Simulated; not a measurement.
# LiCl: a closer look at a trial structure

This session takes a relaxed cell of LiCl and sets out to see whether it has a gap, which orbitals make up the states near it and how charge is shared, tighten the relaxation, compute its phonons and locate the band edges and the effective masses.

Method: DFT PBE, scalar-relativistic, plane waves, PAW.

1 further run of the same task is left out (set aside as unsound or not needed).

### Step 1. The starting structure

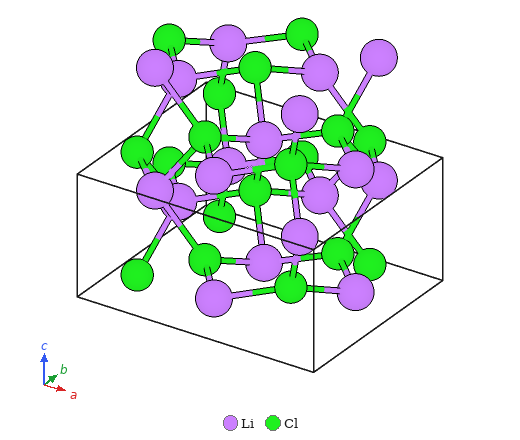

The starting structure, seen slightly off an axis (lithium purple, chlorine green). 1×1×2 cells are drawn. The cell drawn here is the conventional one.

Coordinates:

```
Li Cl
1.0
     5.40186    3.11877    1.23649
    -5.40186    3.11877    1.23649
     0.00000   -6.23753    1.23649
Li Cl
3 3
Direct
  0.79913 0.18647 0.79913
  0.18647 0.79913 0.79913
  0.79913 0.79913 0.18647
  0.19294 0.19294 0.82937
  0.82937 0.19294 0.19294
  0.19294 0.82937 0.19294
```

The cell was relaxed beforehand at this level, from a generated guess; it needn't be the stable form of this composition. At a tolerance of 0.02 Å it has space group R3m (No. 160); it has 20.83 Å³/atom, an uncorrected energy of -1.83 eV/atom over the elements.

### Step 2. Bands, states and charges

Contents of input.yaml:

```yaml
crystal:
  lattice:
    - [5.4018626351, 3.1187668465, 1.2364890186]
    - [-5.4018626351, 3.1187668465, 1.2364890186]
    - [0.0, -6.2375336931, 1.2364890185]
  atoms:
    - { symbol: Li, position: [0.7991333562, 0.1864739082, 0.7991333562] }
    - { symbol: Li, position: [0.1864739082, 0.7991333562, 0.7991333562] }
    - { symbol: Li, position: [0.7991333562, 0.7991333562, 0.1864739082] }
    - { symbol: Cl, position: [0.1929445374, 0.1929445374, 0.8293703045] }
    - { symbol: Cl, position: [0.8293703045, 0.1929445374, 0.1929445374] }
    - { symbol: Cl, position: [0.1929445374, 0.8293703045, 0.1929445374] }
basis:
  ecutwfc: 420
kpoints:
  mp_grid: { grid: [6, 6, 6] }
  band_path:
    path:
      - [[0.0, 0.0, 0.0], [0.5, 0.0, 0.0], [0.5, -0.5, 0.5], [0.19286438, -0.80713562, 0.19286438]]
      - [[0.19286438, 0.19286438, 0.19286438], [0.0, 0.0, 0.0], [0.5, -0.5, 0.0]]
    npoints: 14
hamiltonian:
  xc: pbe
scf:
  occupations: { method: gaussian, width: 0.02 }
  n_extra_bands: 15
output:
  forces: true
  stress: true
  eigenvalues: true
  populations: true
  dos: { projected: true, de: 0.02, nscf_kmesh: { grid: [9, 9, 9] } }
  bader: true
  write_density: true
  write_potential: true
  elf: true
  volumetric_format: npy
```

Started as:

```console
dft run input.yaml --threads 1 --pin off --max-ram 2560MiB --backend cpu --events-out ev --progress --plain --runs-dir out
```

Output:

```text
Warning: RAYON_NUM_THREADS=1 ignored (pool sized by the plan → 1); use --threads N
scf.n_extra_bands = 15 over 15 filled bands (N_el = 30.0): the run solves 30 bands
Engine: dft, aarch64-unknown-linux-gnu
Pseudopotentials: kind: paw
Pseudopotential: Li, paw, valence charge 3, recommended cutoff 420 eV (normal), Li.paw
Pseudopotential: Cl, paw, valence charge 7, recommended cutoff 420 eV (normal), Cl.paw
Functional definition: PBE
  parameter kappa = 0.804
  parameter beta = 0.06672455060314922
  exchange = pbe_x(kappa = kappa, mu = beta*pi^2/3)
  correlation = pbe_c(beta = beta)
Crystal: 6 atoms, lattice volume = 124.988 Å³
Basis set: ecut = 420 eV, 2441 PW (Γ), exchange–correlation on 90×90×90 points (8 copies of the dense FFT grid, shifted against one another)
Bands: 30, of which v1, the nominal top of the filled ones, is band 15 counted from 1 (14 counted from 0)
Symmetry: 6 space group operations
Space group: R3m (ITA 160), of the structure as read, at distance tolerance 5.0e-5 Å
k-points: 32 of 216 (time reversal used)
Non-local potential: Li, projectors of the file, l = 0: 3, l = 1: 2, l = 2: 1
Non-local potential: Cl, projectors of the file, l = 0: 2, l = 1: 2, l = 2: 2
PAW form: soft (Blöchl's): semilocal exchange-correlation on the pseudo side does not see the compensation charge
PAW one-centre angular grid: Li, 110 points (default); XC on 64 Gauss nodes
PAW one-centre angular grid: Cl, 110 points (default); XC on 64 Gauss nodes
Initial density: superposition of atomic densities (neutral atoms: chi_scale 0, normalization atom), corrected by the library's trained network
Initial wavefunctions: pseudopotential atomic-orbital guess
Functional: x = pbe(κ = 0.804, μ = 0.2195149727645171), c = pbe(β = 0.06672455060314922)
SCF iter   1: F=—  HF=-3863.401567 eV  |F-HF|=—  |Δ(HF+E_count)|=         —  Δρ=4.41e-4  dr2=1.72e-4  ethr=1.77e-3  ⟨swp⟩=6.4  Hψ=4745  notcnv=0  defer=48
preconditioner: auto → Resta (q_TF=auto, 2.151 Å⁻¹)  ε∞=2.3  [insulator: Δε(μ)=5.728 eV  Ē_g=14.442 eV  σ=0.020 eV  W_gap=1.00  n_scr=18 (ndim 8)  ℏωp=16.3 eV  f_vac=0.066  D(μ)=0.00/eV (n_scr^D=0)  ε∞_Penn≈2.3]
SCF iter   2: F=—  HF=-3863.401036 eV  |F-HF|=—  |Δ(HF+E_count)|=   5.31e-4  Δρ=2.45e-4  dr2=7.33e-5  ethr=5.74e-7  ⟨swp⟩=2.3  Hψ=1732  notcnv=0  defer=193
SCF iter   3: F=—  HF=-3863.400910 eV  |F-HF|=—  |Δ(HF+E_count)|=   1.26e-4  Δρ=1.04e-4  dr2=1.06e-5  ethr=2.44e-7  ⟨swp⟩=2.0  Hψ=932  notcnv=0  defer=193
SCF iter   4: F=—  HF=-3863.400914 eV  |F-HF|=—  |Δ(HF+E_count)|=   4.68e-6  Δρ=3.13e-5  dr2=1.15e-6  ethr=3.52e-8  ⟨swp⟩=2.0  Hψ=1030  notcnv=0  defer=193
iter 5 did not close the SCF: its close was put off for the readings that it lacked (scf_convergence_deferred on its scf_iter line)
SCF iter   5: F=-3863.400915 eV  HF=-3863.400915 eV  |F-HF|=6.47e-9  |Δ(HF+E_count)|=   1.20e-6  Δρ=8.91e-6  dr2=9.18e-8  ethr=3.82e-9  ⟨swp⟩=2.1  Hψ=913  notcnv=0  defer=193
SCF iter   6: F=-3863.400915 eV  HF=-3863.400915 eV  |F-HF|=9.60e-10  |Δ(HF+E_count)|=   4.26e-8  Δρ=9.03e-7  dr2=1.22e-9  ethr=3.06e-10  ⟨swp⟩=10.6  Hψ=6172  notcnv=0
SCF 1 converged in 6 iterations: F = -3863.400915 eV  dr2 = 1.22e-9
NSCF: frozen V_eff on 72 k-points
NSCF: frozen V_eff on 85 k-points
SCF converged after 6 iterations
Free energy (F): -3863.400915 eV
Harris-Foulkes:  -3863.400915 eV  (|F-HF|=9.60e-10)
Internal energy: -3863.400915 eV  (E = F + TS)
E sigma→0 (E₀):  -3863.400915 eV
Fermi energy:    2.706878 eV
--- Per-component energies (eV) ---
  E_band       = -356.184537
  E_kinetic    = 550.643805
  E_local      = -1216.580393  (includes V_loc(G=0)·N_el)
  E_nonlocal   = -14.101612
  E_hartree    = 381.450249
  E_xc         = -355.343472
  E_vxc        = -409.770485  (∫ρ·V_xc dr)
  E_paw        = -2041.376906  (= ΣΔE_a)
  E_vpaw       = -29.276621  (= ΣTr[D̂ρ^β])
  E_aug_tail   = 0.000308  (compensation charges beyond the density's cutoff)
  E_ewald      = -1168.092895
  E_smearing   = -0.000000  (= −TS)
  E_closure    = 0.000000  (closes the sum)
  Σ components = -3863.400915   (vs F -3863.400915, Δ=0.00e0)
--- Forces (eV/Å), atoms counted from 1 ---
  atom   1  Li    -0.00014080     0.00008129    -0.00039132
  atom   2  Li     0.00014080     0.00008129    -0.00039132
  atom   3  Li     0.00000000    -0.00016258    -0.00039132
  atom   4  Cl    -0.00000000     0.00166581     0.00039034
  atom   5  Cl    -0.00144264    -0.00083291     0.00039034
  atom   6  Cl     0.00144264    -0.00083291     0.00039034
  max |Σ_I F_I| component: 2.92e-6 eV/Å
--- Stress (GPa, compression-positive) ---
       -0.004915       0.000000       0.000000
        0.000000      -0.004915       0.000000
        0.000000       0.000000      -0.006724
  P = ⅓ Tr σ = -0.0055 GPa (-0.055 kbar)
--- Band table (eV; the first three rows and the last of 32) ---
  k-point 0: bands = ["-43.3240", "-43.3219", "-43.3219", "-13.0013", "-12.6208", "-12.6208", "-2.2785", "-1.6012", "-1.6012", "-1.4228", "-0.5102", "-0.5102", "-0.1791", "-0.1552", "-0.1552", "5.5689", "8.5888", "8.5888", "8.9621", "9.7902", "9.9336", "9.9336", "9.9637", "10.7323", "10.7323", "11.7841", "11.9339", "11.9339", "13.2482", "13.2482"]
  k-point 1: bands = ["-43.3237", "-43.3218", "-43.3217", "-12.9375", "-12.6007", "-12.5907", "-2.1471", "-1.6464", "-1.5336", "-1.3316", "-0.8720", "-0.7874", "-0.6024", "-0.2461", "-0.2441", "6.1413", "8.5128", "8.9385", "9.0487", "9.4466", "9.7714", "10.0472", "10.3745", "10.6067", "10.6252", "11.6255", "11.9024", "12.1737", "13.2824", "13.4714"]
  k-point 2: bands = ["-43.3229", "-43.3218", "-43.3215", "-12.7908", "-12.5742", "-12.5291", "-1.8777", "-1.7967", "-1.7359", "-1.5284", "-1.2601", "-1.1002", "-0.8337", "-0.4333", "-0.4089", "6.9781", "7.9987", "8.2187", "8.5597", "8.8589", "10.2147", "10.6814", "10.7911", "10.8713", "11.1515", "11.6388", "12.2596", "12.5407", "13.1306", "13.2267"]
  k-point 31: bands = ["-43.3223", "-43.3223", "-43.3210", "-12.6452", "-12.6452", "-12.4843", "-2.0749", "-2.0749", "-1.9285", "-1.3498", "-1.2386", "-1.2386", "-0.5932", "-0.5932", "-0.3928", "7.0096", "7.0096", "7.3003", "9.4483", "9.4483", "10.3332", "10.4406", "10.4406", "10.8768", "10.8768", "11.6122", "11.7874", "13.6166", "13.6166", "14.0823"]
--- Löwdin populations: 6 sites ---
  site symbol       q [e]
     0     Li      2.3008
     1     Li      2.3008
     2     Li      2.3008
     3     Cl      7.6412
     4     Cl      7.6412
     5     Cl      7.6412
  spilling = 0.005802 (of n_electrons = 30.000000)
--- Bader charges: 6 sites ---
  site symbol  charge [e]  shift [e]
     0     Li      0.8937     0.0005
     1     Li      0.8937     0.0005
     2     Li      0.8937     0.0005
     3     Cl     -0.8937     0.0005
     4     Cl     -0.8937     0.0005
     5     Cl     -0.8937     0.0005
  estimated error of the sums over rays = 2.2e-4 e
```

It took 84 s on 1 thread of Arm Neoverse V1, shared host; peak memory 0.47 GiB.

Per atom:

```tsv
atom	Löwdin electrons	Bader charge (e)	Bader volume (Å³)
Li1	2.30	+0.89	4.0
Li2	2.30	+0.89	4.0
Li3	2.30	+0.89	4.0
Cl4	7.64	-0.89	36.6
Cl5	7.64	-0.89	36.6
Cl6	7.64	-0.89	36.6
```

The Löwdin counts miss 0.17 of the 30 electrons, which the atomic orbitals do not span, so they are no charges.

From bands.tsv, the levels nearest the gap at the path's corners, in eV from the valence-band top:

| point | band 12 | band 13 | band 14 | band 15 | band 16 | band 17 | band 18 | band 19 |
| --- | --- | --- | --- | --- | --- | --- | --- | --- |
| Γ | -0.35 | -0.02 | 0.00 | 0.00 | 5.72 | 8.74 | 8.74 | 9.12 |
| L | -0.98 | -0.60 | -0.40 | -0.36 | 7.56 | 7.75 | 7.98 | 8.27 |
| T | -1.08 | -0.44 | -0.44 | -0.24 | 7.17 | 7.17 | 7.46 | 9.60 |
| P0 | -0.97 | -0.93 | -0.36 | -0.36 | 7.93 | 7.93 | 7.98 | 8.62 |
| P2 | -0.97 | -0.93 | -0.36 | -0.36 | 7.93 | 7.93 | 7.98 | 8.62 |
| Γ | -0.35 | -0.02 | 0.00 | 0.00 | 5.72 | 8.74 | 8.74 | 9.12 |
| F | -0.45 | -0.30 | -0.18 | -0.01 | 7.12 | 7.32 | 7.37 | 8.98 |

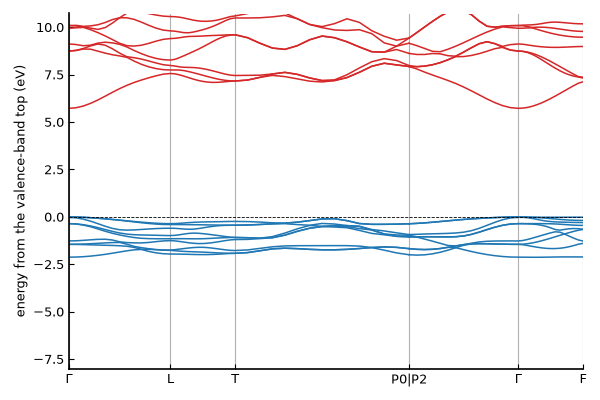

Bands along the path; filled bands blue, empty bands red. Deeper bands lie below the window drawn.

Counts of states by energy window (eV from the valence-band top), total and by projection:

```csv
from,to,total,Li 2s,Cl 3p
-2,-1,7.61,0.39,7.09
-1,0,9.88,0.08,9.69
0,1,0.04,0.00,0.03
1,2,0.00,0.00,0.00
2,3,0.00,0.00,0.00
3,4,0.00,0.00,0.00
4,5,0.00,0.00,0.00
5,6,0.03,0.02,0.00
6,7,0.62,0.39,0.04
7,8,3.56,1.26,0.13
8,9,3.60,0.58,0.08
9,10,3.29,0.59,0.09
```

A further 12 or so states lie below the table's range.

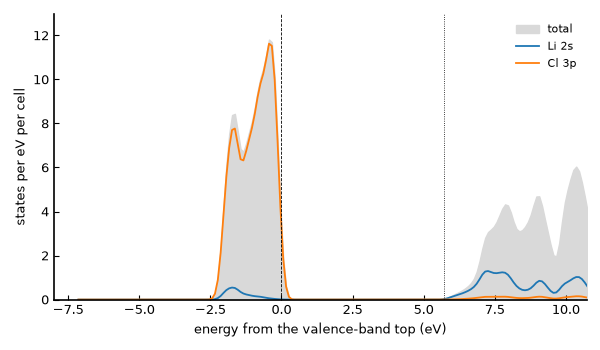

Total and projected density of states, smoothed over about 0.40 eV. The dotted line marks the lowest empty level found on the path.

Axes a, b and c in the maps are those of this run's conventional cell (a, b, c = 10.804, 10.804, 3.709 Å).

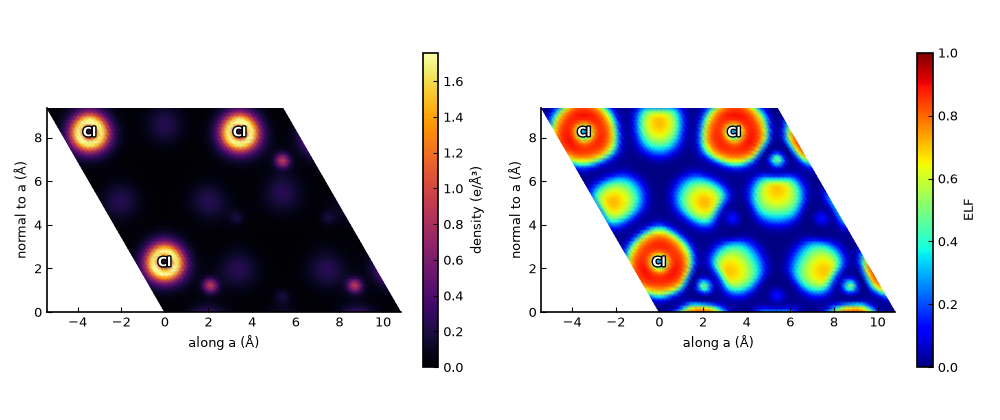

Density (left) and ELF (right) in a lattice plane of the grid's cell (edges 10.80 and 10.80 Å, at 0.072 of the third edge), which holds Cl. Only atoms in the plane are labelled. Both are smooth fields of the valence electrons: close to the nuclei they are not physical.

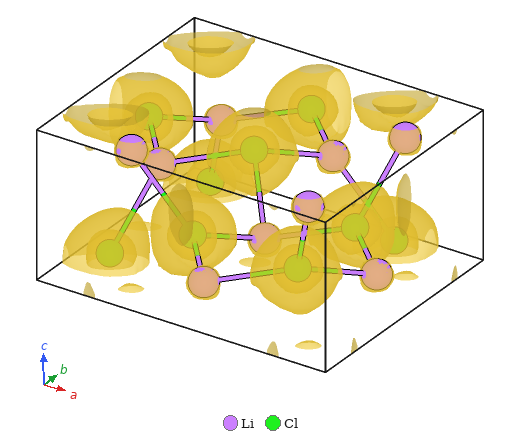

Surface of ELF = 0.84, drawn in one cell.

The highest ELF values outside the cores: 0.90 in the shell around Cl, 0.8 Å from Cl.

[end of part 1 of 4]
